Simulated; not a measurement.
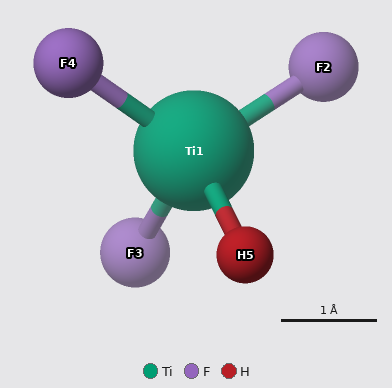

Figure 1. The input geometry (ball-and-stick view, seen at a tilt; atoms are numbered from 1 in the order of the input). Sticks mark near contacts. Bond lengths as drawn: F–Ti 1.74 to 1.76 Å and H–Ti 1.67 Å.

**Run report: TiHF3, geometry relaxation**

System: TiHF3.
Method: RKS PBE0-D4/def2-TZVP.

Figures and captions count atoms from 1; the log counts them from 0 in places.

**Input file**
```yaml
crystal:
  periodic: [false, false, false]
  atoms:
    - {symbol: Ti, position_ang: [-0.607651, 0.602728, 0.214128]}
    - {symbol: F, position_ang: [-1.120785, -0.916298, -0.500340]}
    - {symbol: F, position_ang: [-2.002875, 1.424026, 0.845247]}
    - {symbol: F, position_ang: [0.298635, 1.707628, -0.784299]}
    - {symbol: H, position_ang: [0.244454, 0.301391, 1.619036]}
basis:
  gaussian: {orbitals: def2-TZVP}
hamiltonian: {xc: pbe0, dispersion: d4}
relax: {f_tol: 0.005, max_steps: 200}
```

Launched with:
```bash
dft run in.yaml --threads 8 --pin off --events-out ev --progress --plain --max-ram 19148MiB
```

**What the program printed**
```
Functional definition: PBE0
  name "PBE0"
  cite "Adamo & Barone, J. Chem. Phys. 110, 6158 (1999) doi:10.1063/1.478522"
  cite "Perdew, Burke & Ernzerhof, Phys. Rev. Lett. 77, 3865 (1996) doi:10.1103/PhysRevLett.77.3865"
  parent pbe
  parameter a = 0.25
  parameter kappa = 0.804
  parameter beta = 0.06672455060314922
  exchange = (1 - a)*pbe_x(kappa = kappa, mu = beta*pi^2/3) + a*exact_x
  correlation = pbe_c(beta = beta)
978 factors; their error is unknown
mean field evaluation 1: about -31271.7348 eV, gradient 6.4e1 eV
mean field evaluation 2: about -31162.7412 eV, gradient 3.1e2 eV
mean field evaluation 4: about -31277.4818 eV, gradient 1.2e1 eV
mean field evaluation 8: about -31277.7311 eV, gradient 4.4e-2 eV
mean field evaluation 16: about -31277.8881 eV, gradient 3.1e-5 eV
mean field -31277.88812707 eV, -1149.4411877557 hartree, gradient 3.1e-5 eV, S^2 0.000000; 0 other end points of the search recorded, 0 dependent functions left out
the calculation of the forces begins
reference -31277.88816333 eV, -1149.4411890884 hartree; 25, 25 occupied and 119, 119 virtual orbitals, 978 factors
relax step   1: F+E_penalty+E_count = -31277.95013252 eV  Δ(F+E_penalty+E_count) = +0.000e0 eV  max|allowed force component| = 7.440e-1 eV/Å  Δτ_max = 0.0000 Å  (29 SCF iters, accepted)
these checks for a lower state are left out or cut short: starts, cluster_reference, orbital_swaps, neighbouring_geometries, increment
978 factors; their error is unknown
mean field -31277.92544876 eV, -1149.4425593026 hartree, gradient 2.0e-5 eV, S^2 0.000000; 0 other end points of the search recorded, 0 dependent functions left out
the calculation of the forces begins
reference -31277.92548513 eV, -1149.4425606391 hartree; 25, 25 occupied and 119, 119 virtual orbitals, 978 factors
relax step   2: F+E_penalty+E_count = -31277.98731250 eV  Δ(F+E_penalty+E_count) = -3.718e-2 eV  max|allowed force component| = 2.702e-1 eV/Å  Δτ_max = 0.0799 Å  (40 SCF iters, accepted)
these checks for a lower state are left out or cut short: starts, cluster_reference, orbital_swaps, neighbouring_geometries, increment
978 factors; their error is unknown
mean field evaluation 32: about -31277.9333 eV, gradient 1.5e-5 eV
mean field -31277.93329941 eV, -1149.4428478087 hartree, gradient 1.5e-5 eV, S^2 0.000000; 0 other end points of the search recorded, 0 dependent functions left out
the calculation of the forces begins
reference -31277.93333575 eV, -1149.4428491440 hartree; 25, 25 occupied and 119, 119 virtual orbitals, 978 factors
relax step   3: F+E_penalty+E_count = -31277.99535100 eV  Δ(F+E_penalty+E_count) = -8.039e-3 eV  max|allowed force component| = 1.641e-1 eV/Å  Δτ_max = 0.0473 Å  (33 SCF iters, accepted)
these checks for a lower state are left out or cut short: starts, cluster_reference, orbital_swaps, neighbouring_geometries, increment
978 factors; their error is unknown
mean field -31277.93451793 eV, -1149.4428925886 hartree, gradient 1.9e-5 eV, S^2 0.000000; 0 other end points of the search recorded, 0 dependent functions left out
the calculation of the forces begins
reference -31277.93455430 eV, -1149.4428939249 hartree; 25, 25 occupied and 119, 119 virtual orbitals, 978 factors
relax step   4: F+E_penalty+E_count = -31277.99650485 eV  Δ(F+E_penalty+E_count) = -1.154e-3 eV  max|allowed force component| = 6.518e-3 eV/Å  Δτ_max = 0.0075 Å  (33 SCF iters, accepted)
these checks for a lower state are left out or cut short: starts, cluster_reference, orbital_swaps, neighbouring_geometries, increment
978 factors; their error is unknown
mean field -31277.93452635 eV, -1149.4428928978 hartree, gradient 4.0e-5 eV, S^2 0.000000; 0 other end points of the search recorded, 0 dependent functions left out
the calculation of the forces begins
reference -31277.93456271 eV, -1149.4428942341 hartree; 25, 25 occupied and 119, 119 virtual orbitals, 978 factors
relax step   5: F+E_penalty+E_count = -31277.99650763 eV  Δ(F+E_penalty+E_count) = -2.781e-6 eV  max|allowed force component| = 2.150e-4 eV/Å  Δτ_max = 0.0005 Å  (21 SCF iters, accepted)
```

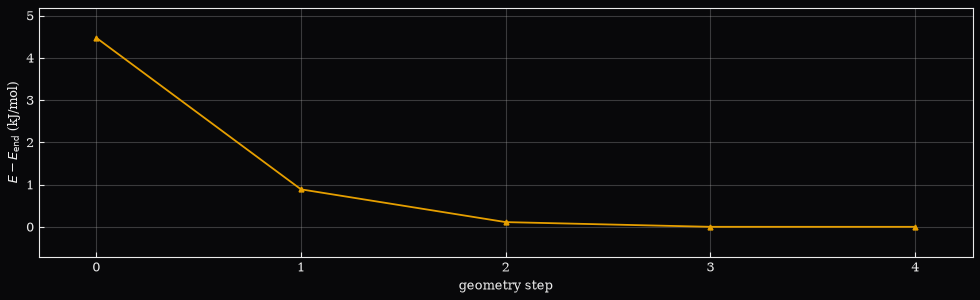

Figure 2. Progress of the relaxation, step by step (the first geometry is step 0 here and step 1 in the log).

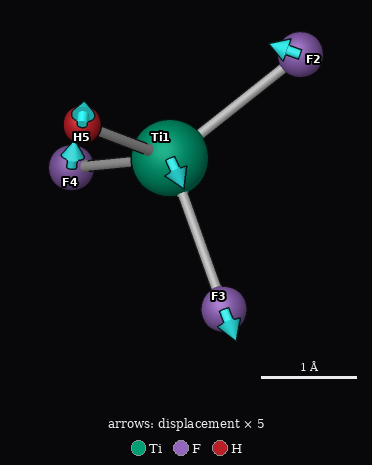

Figure 3. The starting structure with the displacements as teal arrows, magnified 5 times (ball-and-stick view, seen at a tilt). The two geometries are laid on each other by the best rigid fit. The energy falls by 4.47 kJ/mol in 4 geometry steps. The largest force component goes from 0.74 to 0.00021 eV/Å. F3 moves most after the best rigid fit: 0.076 Å. By element the largest moves are F 0.076 Å, Ti 0.074 Å, H 0.068 Å. Among the contacts that change: Ti1–F2 1.755 → 1.740 Å. Among the angles that change: F2–Ti1–F3 108.8° → 113.3°, F2–Ti1–F4 117.9° → 113.3°, F3–Ti1–H5 100.9° → 105.3°. (Atoms are counted from 1 in the order of the input.)

```
978 factors; their error is unknown
mean field -31277.93452635 eV, -1149.4428928978 hartree, gradient 4.0e-5 eV, S^2 0.000000; 1 other end points of the search recorded, 0 dependent functions left out
the calculation of the forces begins
reference -31277.93456271 eV, -1149.4428942341 hartree; 25, 25 occupied and 119, 119 virtual orbitals, 978 factors
Total energy: -31277.99654400 eV, -1149.4451720043 hartree
Atom 0 at    -0.671274     0.636773     0.231228 Å, force    -0.000102     0.000014    -0.000215 eV/Å
Atom 1 at    -1.049005    -0.899351    -0.492599 Å, force    -0.000026    -0.000084     0.000011 eV/Å
Atom 2 at    -2.065590     1.460602     0.866412 Å, force    -0.000125     0.000001     0.000146 eV/Å
Atom 3 at     0.326008     1.646044    -0.775284 Å, force     0.000184     0.000071    -0.000068 eV/Å
Atom 4 at     0.271638     0.275407     1.564015 Å, force     0.000068    -0.000002     0.000127 eV/Å
Dipole moment:     0.026684    -0.010243     0.037732 e Å
```

**Trajectory as extended XYZ (Å, eV, eV/Å), 5 frames, from step=1 to step=5**
```
5
Properties=species:S:1:pos:R:3:forces:R:3 step=1 energy=-31277.95013
Ti   -0.6077    0.6027    0.2141   -0.7440   0.0662  -0.0099
F    -1.1208   -0.9163   -0.5003    0.3323   0.2900   0.1124
F    -2.0029    1.4240    0.8452    0.1346  -0.0667  -0.0446
F     0.2986    1.7076   -0.7843    0.1170  -0.1967   0.0047
H     0.2445    0.3014    1.6190    0.1600  -0.0928  -0.0626
5
Properties=species:S:1:pos:R:3:forces:R:3 step=2 energy=-31277.98731
Ti   -0.6590    0.6299    0.2264   -0.0061  -0.1575  -0.0938
F    -1.0831   -0.9178   -0.4722    0.1552   0.2702   0.0520
F    -2.0596    1.4548    0.8324   -0.0313   0.0270   0.0823
F     0.3223    1.6852   -0.7566   -0.0473  -0.1692   0.0221
H     0.2911    0.2674    1.5638   -0.0705   0.0295  -0.0626
5
Properties=species:S:1:pos:R:3:forces:R:3 step=3 energy=-31277.99535
Ti   -0.6760    0.6385    0.2297    0.1183   0.0326   0.0957
F    -1.0438   -0.8965   -0.4877   -0.0570  -0.1641  -0.0869
F    -2.0659    1.4617    0.8661   -0.1116   0.0598   0.0449
F     0.3260    1.6430   -0.7718    0.0523   0.0671  -0.0695
H     0.2714    0.2728    1.5574   -0.0019   0.0046   0.0159
5
Properties=species:S:1:pos:R:3:forces:R:3 step=4 energy=-31277.99650
Ti   -0.6713    0.6367    0.2314   -0.0035   0.0042  -0.0065
F    -1.0488   -0.8994   -0.4924   -0.0007  -0.0017  -0.0008
F    -2.0655    1.4608    0.8663   -0.0001  -0.0007   0.0007
F     0.3259    1.6461   -0.7751    0.0003  -0.0007   0.0003
H     0.2715    0.2753    1.5635    0.0041  -0.0012   0.0064
5
Properties=species:S:1:pos:R:3:forces:R:3 step=5 energy=-31277.99651
Ti   -0.6713    0.6368    0.2312   -0.0001   0.0000  -0.0002
F    -1.0490   -0.8994   -0.4926    0.0000  -0.0001   0.0000
F    -2.0656    1.4606    0.8664   -0.0001   0.0000   0.0001
F     0.3260    1.6460   -0.7753    0.0002   0.0001  -0.0001
H     0.2716    0.2754    1.5640    0.0001   0.0000   0.0001
```

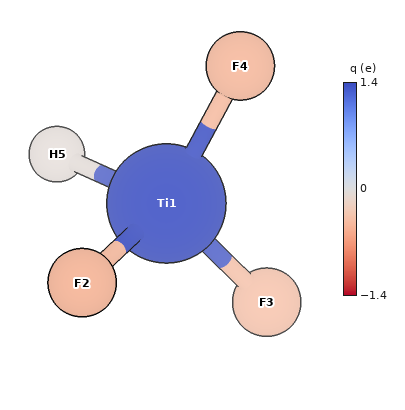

Figure 4. Mulliken charges, as the colour of each atom (ball-and-stick view, seen at a tilt; atoms are numbered from 1 in the order of the input; Mulliken charges depend strongly on the basis). By element: Ti +1.36, F −0.43 and H −0.06 e.

**Key numbers**

```csv
quantity,value
outcome,converged
total energy,−31277.9965 eV
mean-field energy,−31277.9346 eV
dispersion energy,−0.0620 eV
SCF solution under orbital rotations,stable
largest force (length of the vector) at the end,under 0.001 eV/Å
dipole moment,0.23 D
hardware,"8 threads of Oxide Virtual Turin-like, 27 GiB of memory available, shared host"
wall time,7.5 s (CPU time 32 s)
peak memory,0.52 GiB
```
